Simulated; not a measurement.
## Single-point calculation of FeCo3

- system: FeCo3 (P4/mmm, 4 atoms in the cell)
- method: DFT PBEsol, scalar-relativistic, plane waves, PAW; levels and slopes on a dense k mesh at the converged density, spin-polarised

The structure derives from a Materials Project entry. Figures and captions count atoms from 1; the log counts them from 0 in places.

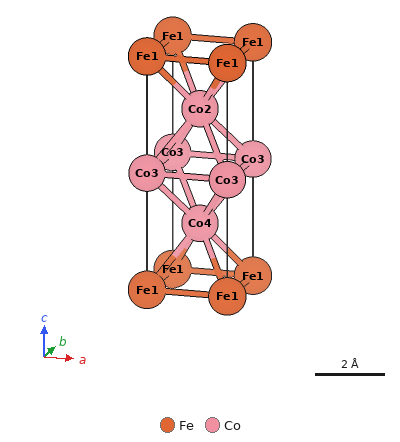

Figure 1. The structure (ball-and-stick view of the cell of the calculation, seen slightly off an axis; atoms are numbered from 1 in the order of the input).

Summary:

- outcome: converged
- space group (tolerance 0.01 Å): P4/mmm (123)
- electrons treated: 67
- free energy: −19727.6836 eV
- Fermi energy: 19.050 eV
- net moment of the cell: 7.29 μB
- integrated absolute moment: 7.75 μB
- pressure: −2.60 GPa
- largest force (length of the vector): 0.170 eV/Å
- hardware: 1 thread of Arm Neoverse V1, 24 GiB of memory available, shared host
- wall time: 6.1 min
- peak memory: 1.8 GiB

Input file:
```yaml
crystal:
  lattice:
    - [2.46601, 0.0, 0.0]
    - [0.0, 2.46601, 0.0]
    - [0.0, 0.0, 7.063459]
  atoms:
    - { symbol: Fe, position: [0.0, 0.0, 0.0], spin: 4.0 }
    - { symbol: Co, position: [0.5, 0.5, 0.745404], spin: 3.0 }
    - { symbol: Co, position: [0.0, 0.0, 0.5], spin: 3.0 }
    - { symbol: Co, position: [0.5, 0.5, 0.254596], spin: 3.0 }
basis:
  ecutwfc: 420
kpoints:
  mp_grid: { grid: [16, 16, 6] }
hamiltonian:
  xc: pbesol
scf:
  occupations: { method: gaussian, width: 0.05 }
output:
  forces: true
  eigenvalues: true
  eigenstates:
    nscf_kmesh: { grid: [34, 34, 12] }
    top_band: c6
    de_dk: true
    localisation: true
  stress: true
  populations: true
checkpoint:
  write: ck
  compress: false
  write_wavefunctions: false
  write_every: 100000
magnetization:
  spin_polarized: true
```

Launched with:
```bash
dft run input.yaml --threads 1 --pin off --max-ram 3072MiB --backend cpu --events-out ev --progress --plain --runs-dir out
```

The program's output:
```
Engine: dft, aarch64-unknown-linux-gnu
Pseudopotentials: kind: paw
Pseudopotential: Fe, paw, valence charge 16, recommended cutoff 420 eV (normal), Fe.paw
Pseudopotential: Co, paw, valence charge 17, recommended cutoff 420 eV (normal), Co.paw
Functional definition: PBEsol
  exchange = pbesol_x
  correlation = pbesol_c
Crystal: 4 atoms, lattice volume = 42.954 Å³
Basis set: ecut = 420 eV, 807 PW (Γ), exchange–correlation on 36×36×96 points (8 copies of the dense FFT grid, shifted against one another)
Bands: 48, of which v1, the nominal top of the filled ones, is band 34 counted from 1 (33 counted from 0)
Symmetry: 16 space group operations
Space group: P4/mmm (ITA 123), of the structure as read, at distance tolerance 3.5e-5 Å
Magnetic group: BNS 123.339 (UNI 999), of the structure as read, at distance tolerance 3.5e-5 Å
k-points: 180 of 1536
Non-local potential: Fe, projectors of the file, l = 0: 3, l = 1: 2, l = 2: 3, l = 3: 1
Non-local potential: Co, projectors of the file, l = 0: 3, l = 1: 2, l = 2: 3, l = 3: 1
PAW form: soft (Blöchl's): semilocal exchange-correlation on the pseudo side does not see the compensation charge
PAW frozen core: Fe, regenerated for the run's functional, and the local potential with it (the file was generated under x = pbe(κ = 0.804, μ = 0.2195149727645171), c = pbe(β = 0.06672455060314922))
PAW frozen core: Co, regenerated for the run's functional, and the local potential with it (the file was generated under x = pbe(κ = 0.804, μ = 0.2195149727645171), c = pbe(β = 0.06672455060314922))
PAW one-centre angular grid: Fe, 590 points (default); XC on 64 Gauss nodes
PAW one-centre angular grid: Co, 590 points (default); XC on 64 Gauss nodes
Initial density: superposition of atomic densities (chi_scale 0.1, normalization cell)
Starting moments: Σ|m| = 13 μB on 4 of 4 sites
Initial wavefunctions: pseudopotential atomic-orbital guess
Functional: x = pbesol(κ = 0.804, μ = 0.12345679012345678), c = pbesol(β = 0.046)
SCF iter   1: F=—  HF=-19728.247421 eV  |F-HF|=—  |Δ(HF+E_count)|=         —  Δρ=2.15e-1 (↑2.15e-1 ↓8.13e-2)  dr2=6.83e0  dr2_m=7.76e0  M=7.617 μB ∫|m|=7.828 μB  β_m=0.30  ethr=3.10e-3  ⟨swp⟩=6.0  Hψ=59299  notcnv=0  defer=14
Mixer restart at iter 1: flushing history
preconditioner: auto → Kerker (q_TF=auto, 2.938 Å⁻¹)  [metal: Δε(μ)=0.006 eV  Ē_g=10.448 eV  σ=0.050 eV  W_gap=0.07  n_scr=18 (ndim 8)  ℏωp=33.5 eV  f_vac=0.000  D(μ)=3.44/eV (n_scr^D=48)]
spin=Collinear: Kerker preconditioning applied to the charge; magnetization (m = ρ↑ − ρ↓) channel mixes plain (no charge-response kernel on spin).
SCF iter   2: F=—  HF=-19725.400119 eV  |F-HF|=—  |Δ(HF+E_count)|=    2.85e0  Δρ=1.04e-1 (↑1.04e-1 ↓7.41e-2)  dr2=5.39e-1  dr2_m=3.05e0  M=7.772 μB ∫|m|=8.040 μB  β_m=0.45  ethr=3.10e-3  ⟨swp⟩=2.2  Hψ=28809  notcnv=0  defer=2022
SCF iter   3: F=—  HF=-19726.890902 eV  |F-HF|=—  |Δ(HF+E_count)|=    1.49e0  Δρ=4.13e-2 (↑3.94e-2 ↓4.13e-2)  dr2=1.03e-2  dr2_m=6.37e-1  M=7.504 μB ∫|m|=7.877 μB  β_m=0.61  ethr=8.05e-4  ⟨swp⟩=2.1  Hψ=26702  notcnv=0  defer=2029
SCF iter   4: F=—  HF=-19727.715519 eV  |F-HF|=—  |Δ(HF+E_count)|=   8.25e-1  Δρ=1.85e-2 (↑1.17e-2 ↓1.85e-2)  dr2=2.82e-1  dr2_m=7.65e-3  M=7.305 μB ∫|m|=7.760 μB  β_m=0.77  ethr=1.54e-5  ⟨swp⟩=2.5  Hψ=33487  notcnv=0  defer=2029
SCF iter   5: F=—  HF=-19727.699706 eV  |F-HF|=—  |Δ(HF+E_count)|=   1.58e-2  Δρ=1.33e-2 (↑1.33e-2 ↓6.52e-3)  dr2=9.33e-2  dr2_m=9.09e-3  M=7.326 μB ∫|m|=7.787 μB  β_m=0.63  ethr=1.54e-5  ⟨swp⟩=2.7  Hψ=34398  notcnv=0  defer=2042
SCF iter   6: F=—  HF=-19727.681499 eV  |F-HF|=—  |Δ(HF+E_count)|=   1.82e-2  Δρ=2.50e-3 (↑2.42e-3 ↓2.50e-3)  dr2=2.64e-3  dr2_m=5.43e-4  M=7.285 μB ∫|m|=7.741 μB  β_m=0.81  ethr=1.54e-5  ⟨swp⟩=2.3  Hψ=33861  notcnv=0  defer=2077
SCF iter   7: F=—  HF=-19727.683672 eV  |F-HF|=—  |Δ(HF+E_count)|=   2.17e-3  Δρ=1.44e-3 (↑4.33e-4 ↓1.44e-3)  dr2=1.42e-3  dr2_m=1.46e-4  M=7.294 μB ∫|m|=7.753 μB  β_m=0.91  ethr=3.94e-6  ⟨swp⟩=2.0  Hψ=32385  notcnv=0  defer=2077
SCF iter   8: F=—  HF=-19727.683652 eV  |F-HF|=—  |Δ(HF+E_count)|=   2.05e-5  Δρ=5.88e-4 (↑2.18e-4 ↓5.88e-4)  dr2=3.95e-4  dr2_m=1.70e-5  M=7.291 μB ∫|m|=7.750 μB  β_m=0.95  ethr=2.12e-6  ⟨swp⟩=1.6  Hψ=18777  notcnv=0  defer=2077
SCF iter   9: F=—  HF=-19727.683670 eV  |F-HF|=—  |Δ(HF+E_count)|=   1.84e-5  Δρ=7.84e-4 (↑5.67e-4 ↓7.84e-4)  dr2=4.10e-4  dr2_m=8.83e-6  M=7.289 μB ∫|m|=7.748 μB  β_m=0.70  ethr=5.89e-7  ⟨swp⟩=2.0  Hψ=29347  notcnv=0  defer=2077
SCF iter  10: F=—  HF=-19727.683628 eV  |F-HF|=—  |Δ(HF+E_count)|=   4.21e-5  Δρ=1.60e-4 (↑1.23e-4 ↓1.60e-4)  dr2=1.70e-5  dr2_m=1.54e-6  M=7.289 μB ∫|m|=7.748 μB  β_m=0.85  ethr=5.89e-7  ⟨swp⟩=2.0  Hψ=22482  notcnv=0  defer=2077
SCF iter  11: F=—  HF=-19727.683632 eV  |F-HF|=—  |Δ(HF+E_count)|=   3.82e-6  Δρ=8.87e-5 (↑2.80e-5 ↓8.87e-5)  dr2=3.64e-6  dr2_m=6.39e-7  M=7.290 μB ∫|m|=7.748 μB  β_m=0.92  ethr=2.53e-8  ⟨swp⟩=2.4  Hψ=25667  notcnv=0  defer=2077
SCF iter  12: F=—  HF=-19732.781820 eV  |F-HF|=—  |Δ(HF+E_count)|=         —  Δρ=3.69e-1 (↑3.69e-1 ↓3.56e-1)  dr2=8.87e-2  dr2_m=5.17e1  M=-0.882 μB ∫|m|=4.334 μB  β_m=1.00  ethr=5.43e-9  ⟨swp⟩=2.2  Hψ=23454  notcnv=0  defer=2077
Mixer restart at iter 12: flushing history
SCF iter  13: F=—  HF=-19727.524951 eV  |F-HF|=—  |Δ(HF+E_count)|=    5.26e0  Δρ=6.84e-2 (↑3.88e-2 ↓6.84e-2)  dr2=2.34e-1  dr2_m=1.12e0  M=-1.621 μB ∫|m|=5.378 μB  β_m=0.92  ethr=7.46e-5  ⟨swp⟩=3.5  Hψ=40167  notcnv=0  defer=2077
SCF iter  14: F=—  HF=-19727.560966 eV  |F-HF|=—  |Δ(HF+E_count)|=   3.60e-2  Δρ=3.75e-2 (↑3.75e-2 ↓1.10e-2)  dr2=4.32e-1  dr2_m=8.62e-2  M=-1.830 μB ∫|m|=5.480 μB  β_m=0.95  ethr=7.46e-5  ⟨swp⟩=3.0  Hψ=37746  notcnv=0  defer=2376
SCF iter  15: F=—  HF=-19727.710533 eV  |F-HF|=—  |Δ(HF+E_count)|=   1.50e-1  Δρ=5.40e-2 (↑1.33e-2 ↓5.40e-2)  dr2=7.53e-1  dr2_m=2.44e-1  M=-2.157 μB ∫|m|=6.002 μB  β_m=0.79  ethr=7.46e-5  ⟨swp⟩=3.3  Hψ=41712  notcnv=0  defer=2376
SCF iter  16: F=—  HF=-19727.414832 eV  |F-HF|=—  |Δ(HF+E_count)|=   2.96e-1  Δρ=5.41e-3 (↑5.41e-3 ↓4.31e-3)  dr2=3.51e-2  dr2_m=7.04e-4  M=-2.226 μB ∫|m|=5.985 μB  β_m=0.73  ethr=7.46e-5  ⟨swp⟩=3.0  Hψ=37259  notcnv=0  defer=2377
SCF iter  17: F=—  HF=-19727.414311 eV  |F-HF|=—  |Δ(HF+E_count)|=   5.21e-4  Δρ=2.40e-3 (↑2.21e-3 ↓2.40e-3)  dr2=2.48e-3  dr2_m=1.44e-3  M=-2.243 μB ∫|m|=5.969 μB  β_m=0.87  ethr=5.23e-5  ⟨swp⟩=2.0  Hψ=24626  notcnv=0  defer=2377
SCF iter  18: F=—  HF=-19727.413393 eV  |F-HF|=—  |Δ(HF+E_count)|=         —  Δρ=6.16e-4 (↑6.16e-4 ↓3.59e-4)  dr2=1.81e-4  dr2_m=1.69e-5  M=-2.248 μB ∫|m|=5.966 μB  ethr=3.70e-6  ⟨swp⟩=2.1  Hψ=23792  notcnv=0  defer=2377
Mixer restart at iter 18: flushing history
SCF iter  19: F=—  HF=-19727.683632 eV  |F-HF|=—  |Δ(HF+E_count)|=         —  Δρ=4.83e-5 (↑3.58e-5 ↓4.83e-5)  dr2=2.18e-6  dr2_m=4.56e-8  M=7.290 μB ∫|m|=7.748 μB  β_m=0.87  ethr=5.43e-9  ⟨swp⟩=3.4  Hψ=45954  notcnv=0  defer=1402
SCF iter  20: F=—  HF=-19727.683633 eV  |F-HF|=—  |Δ(HF+E_count)|=   4.12e-7  Δρ=6.83e-5 (↑5.97e-5 ↓6.83e-5)  dr2=3.93e-6  dr2_m=5.34e-8  M=7.290 μB ∫|m|=7.748 μB  β_m=0.61  ethr=3.25e-9  ⟨swp⟩=2.0  Hψ=32240  notcnv=0  defer=1401
SCF iter  21: F=—  HF=-19727.683632 eV  |F-HF|=—  |Δ(HF+E_count)|=   6.80e-7  Δρ=1.17e-5 (↑4.19e-6 ↓1.17e-5)  dr2=3.70e-8  dr2_m=1.96e-8  M=7.290 μB ∫|m|=7.748 μB  β_m=0.81  ethr=3.25e-9  ⟨swp⟩=2.0  Hψ=29333  notcnv=0  defer=1402
SCF iter  22: F=—  HF=-19727.683632 eV  |F-HF|=—  |Δ(HF+E_count)|=   7.29e-9  Δρ=6.09e-6 (↑3.81e-6 ↓6.09e-6)  dr2=4.66e-8  dr2_m=1.11e-9  M=7.290 μB ∫|m|=7.748 μB  β_m=0.86  ethr=5.52e-11  ⟨swp⟩=2.1  Hψ=21769  notcnv=0  defer=1402
SCF iter  23: F=—  HF=-19727.683632 eV  |F-HF|=—  |Δ(HF+E_count)|=   2.35e-9  Δρ=3.23e-6 (↑3.09e-6 ↓3.23e-6)  dr2=6.89e-9  dr2_m=7.84e-10  M=7.290 μB ∫|m|=7.748 μB  β_m=0.66  ethr=5.52e-11  ⟨swp⟩=2.1  Hψ=20960  notcnv=0  defer=1404
SCF iter  24: F=—  HF=-19727.683632 eV  |F-HF|=—  |Δ(HF+E_count)|=  6.40e-10  Δρ=7.02e-7 (↑6.42e-7 ↓7.02e-7)  dr2=5.90e-10  dr2_m=6.91e-11  M=7.290 μB ∫|m|=7.748 μB  β_m=0.82  ethr=1.03e-11  ⟨swp⟩=2.0  Hψ=24642  notcnv=0  defer=1402
SCF iter  25: F=—  HF=-19727.683632 eV  |F-HF|=—  |Δ(HF+E_count)|=  5.82e-11  Δρ=2.51e-7 (↑2.51e-7 ↓2.50e-7)  dr2=7.76e-11  dr2_m=2.26e-12  M=7.290 μB ∫|m|=7.748 μB  β_m=0.91  ethr=1.00e-12  ⟨swp⟩=2.1  Hψ=29081  notcnv=0  defer=1402
SCF iter  26: F=—  HF=-19727.683632 eV  |F-HF|=—  |Δ(HF+E_count)|=  2.18e-11  Δρ=1.31e-7 (↑1.31e-7 ↓1.17e-7)  dr2=5.89e-12  dr2_m=3.79e-12  M=7.290 μB ∫|m|=7.748 μB  β_m=0.86  ethr=1.00e-12  ⟨swp⟩=1.0  Hψ=17280  notcnv=0  defer=1402
SCF iter  27: F=—  HF=-19727.683632 eV  |F-HF|=—  |Δ(HF+E_count)|=  3.64e-12  Δρ=1.63e-7 (↑5.00e-8 ↓1.63e-7)  dr2=1.68e-11  dr2_m=1.61e-12  M=7.290 μB ∫|m|=7.748 μB  β_m=0.67  ethr=1.00e-12  ⟨swp⟩=1.0  Hψ=17280  notcnv=0  defer=1402
SCF iter  28: F=—  HF=-19727.683632 eV  |F-HF|=—  |Δ(HF+E_count)|=  7.28e-12  Δρ=7.67e-8 (↑2.89e-8 ↓7.67e-8)  dr2=4.51e-12  dr2_m=3.67e-13  M=7.290 μB ∫|m|=7.748 μB  β_m=0.83  ethr=1.00e-12  ⟨swp⟩=1.0  Hψ=17280  notcnv=0  defer=1402
SCF iter  29: F=-19727.683632 eV  HF=-19727.683632 eV  |F-HF|=3.64e-12  |Δ(HF+E_count)|=  3.64e-12  Δρ=7.96e-8 (↑2.84e-8 ↓7.96e-8)  dr2=9.14e-12  dr2_m=3.28e-13  M=7.290 μB ∫|m|=7.748 μB  ethr=1.00e-12  ⟨swp⟩=7.6  Hψ=82931  notcnv=0
SCF 1 converged in 29 iterations: F = -19727.683632 eV  dr2 = 9.14e-12
  greatest PAW one-centre occupation: 1.002 electrons in one spin orbital (limit 2), on the Fe atom at site 0 (counted from 0), in its partial waves of l = 1
NSCF: frozen V_eff on 1197 k-points
SCF converged after 29 iterations
Magnetization: 7.2896 μB (37.1448 up, 29.8552 down)
Absolute magnetization: 7.7498 μB (∫|ρ↑−ρ↓|, with the PAW one-centre terms)
Spin contamination: 0.1022 ħ² per cell (⟨S²⟩ above its minimum at these occupations)
Per-site moments (μB) at R_I (Å): [(2.428575666276409, 1.0172291249999998), (1.6614773767300177, 1.014220151917746), (1.7312687450415845, 1.014220151917746), (1.6614773767300175, 1.014220151917746)]
Free energy (F): -19727.683632 eV
Harris-Foulkes:  -19727.683632 eV  (|F-HF|=3.64e-12)
Internal energy: -19727.677909 eV  (E = F + TS)
E sigma→0 (E₀):  -19727.680770 eV
Entropy (-TS):   -0.005723 eV (-1.431 meV/atom)
Fermi energy:    19.050023 eV
--- Per-component energies (eV) ---
  E_band       = -916.751829
  E_kinetic    = 1714.215802
  E_local      = -10485.274179  (includes V_loc(G=0)·N_el)
  E_nonlocal   = 1587.061923
  E_hartree    = 4395.892089
  E_xc         = -591.217664
  E_vxc        = -766.096160  (∫ρ·V_xc dr)
  E_paw        = -5782.797855  (= ΣΔE_a)
  E_vpaw       = -1758.444421  (= ΣTr[D̂ρ^β])
  E_aug_tail   = 0.001071  (compensation charges beyond the density's cutoff)
  E_ewald      = -10566.303556
  E_core_change = 0.744459  (= ΣΔE_core)
  E_smearing   = -0.005723  (= −TS)
  E_closure    = -0.000000  (closes the sum)
  Σ components = -19727.683632   (vs F -19727.683632, Δ=0.00e0)
--- Forces (eV/Å), atoms counted from 1 ---
  atom   1  Fe    -0.00000000    -0.00000000     0.00000000
  atom   2  Co     0.00000000     0.00000000    -0.16985978
  atom   3  Co    -0.00000000    -0.00000000     0.00000000
  atom   4  Co     0.00000000     0.00000000     0.16985978
  max |Σ_I F_I| component: 5.13e-30 eV/Å
--- Stress (GPa, compression-positive) ---
       -2.470960       0.000000       0.000000
        0.000000      -2.470960       0.000000
        0.000000       0.000000      -2.847533
  P = ⅓ Tr σ = -2.5965 GPa (-25.965 kbar)
--- Band table (eV; the first three rows and the last of 360) ---
  k-point 0 ↑: bands = ["-76.8389", "-76.6789", "-76.6734", "-68.8765", "-40.3092", "-40.1280", "-40.1280", "-40.0511", "-39.9942", "-39.9852", "-39.9852", "-39.9694", "-39.9694", "-35.0834", "-34.8837", "-34.8837", "9.8592", "12.6729", "12.6946", "13.6364", "14.3292", "15.2960", "15.3037", "16.3578", "16.4111", "16.4111", "16.8057", "16.8156", "17.4015", "17.4015", "17.4735", "17.4735", "17.4814", "17.5073", "17.9073", "18.0185", "18.4357", "18.7873", "18.7873", "21.3159", "28.6523", "34.0925", "34.0925", "38.5086", "38.5336", "38.5336", "38.6751", "38.6751"]
  k-point 1 ↑: bands = ["-76.8389", "-76.6789", "-76.6734", "-68.8765", "-40.3091", "-40.1280", "-40.1280", "-40.0516", "-39.9938", "-39.9852", "-39.9852", "-39.9693", "-39.9693", "-35.0834", "-34.8837", "-34.8837", "9.9506", "11.9682", "13.2768", "13.6557", "14.3585", "15.0472", "15.5610", "16.3198", "16.4382", "16.4382", "16.8434", "17.0464", "17.1590", "17.1590", "17.4456", "17.5155", "17.7391", "17.7391", "17.8585", "18.0681", "18.4267", "18.7344", "18.7344", "20.8711", "29.2309", "34.2373", "34.2373", "36.6264", "37.3620", "37.3620", "39.1884", "39.6684"]
  k-point 2 ↑: bands = ["-76.8389", "-76.6790", "-76.6733", "-68.8765", "-40.3090", "-40.1280", "-40.1280", "-40.0524", "-39.9931", "-39.9854", "-39.9854", "-39.9691", "-39.9691", "-35.0834", "-34.8837", "-34.8837", "10.2190", "11.2774", "13.6028", "13.7069", "14.4412", "14.8242", "15.8112", "16.2096", "16.5139", "16.5139", "16.9293", "16.9293", "16.9955", "17.3405", "17.5348", "17.6841", "17.7938", "18.0356", "18.0356", "18.1348", "18.4053", "18.5873", "18.5873", "19.8493", "30.6606", "34.5587", "34.6595", "34.6595", "36.2761", "36.2761", "39.2112", "39.5506"]
  k-point 179 ↓: bands = ["-74.6955", "-74.6213", "-74.6212", "-65.9840", "-38.3046", "-38.3046", "-38.1864", "-38.1864", "-38.1570", "-38.1303", "-38.1303", "-38.0646", "-38.0638", "-32.4122", "-32.4122", "-32.2153", "15.2035", "15.2802", "15.4314", "15.6662", "15.8628", "15.8628", "16.1778", "16.1778", "18.6772", "18.6772", "18.9008", "18.9008", "19.8585", "19.8679", "20.0428", "20.4711", "20.5221", "20.5224", "20.7829", "21.6763", "24.2939", "24.2939", "24.4041", "24.4041", "29.8677", "29.9147", "30.2818", "30.4410", "31.5245", "31.5245", "31.6262", "31.6262"]
--- Löwdin populations: 4 sites ---
  site symbol       q [e]    m [muB]
     0     Fe     15.7935     2.4891
     1     Co     16.7673     1.6565
     2     Co     16.7710     1.7197
     3     Co     16.7673     1.6565
  spilling = 0.013446 (of n_electrons = 67.000000)
--- Fermi surface from the table of eigenstates, both spin states counted (twice the sheets' area in a run without spin) ---
  How far the three rows differ hints at the mesh's error and does not bound it.
  reading                E - E_F (eV)   area (Å⁻²)  resistivity times mean free path along x, y, z (Ω·m²), under one mean free path over the surface
  by tetrahedra                0.0019       53.713  5.2347e-16  5.2347e-16  6.8955e-16
  by the states' slopes        0.0006       52.951  5.1419e-16  5.1419e-16  7.6541e-16
  on every second point        0.0047       52.103  5.2047e-16  5.2047e-16  7.8728e-16
```

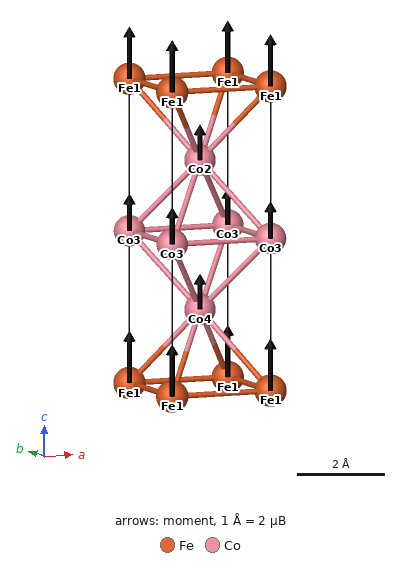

Figure 2. Magnetic moments of the sites as black arrows (ball-and-stick view of the cell of the calculation, seen slightly off an axis; atoms are numbered from 1 in the order of the input); small moments hardly show. The run is collinear, so the axis drawn is arbitrary. Site moments: Fe1 (2.43 μB); Co3 (1.73 μB); Co2, Co4 (1.66 μB). They are counted near the atoms and needn't add up to the moment of the cell.

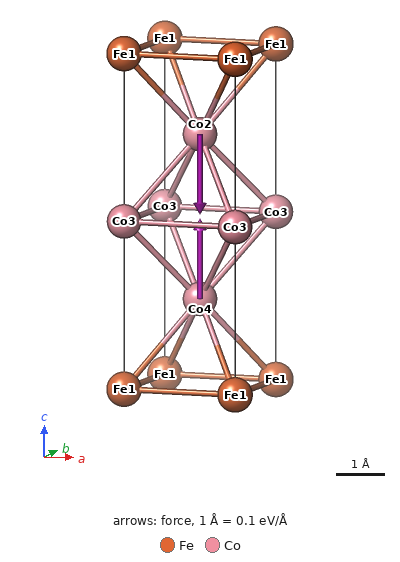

Figure 3. Forces on the atoms as pink arrows (ball-and-stick view of the cell of the calculation, seen slightly off an axis; atoms are numbered from 1 in the order of the input). The largest act on Co2, Co4 (0.17 eV/Å). The geometry is not a stationary point of this energy.
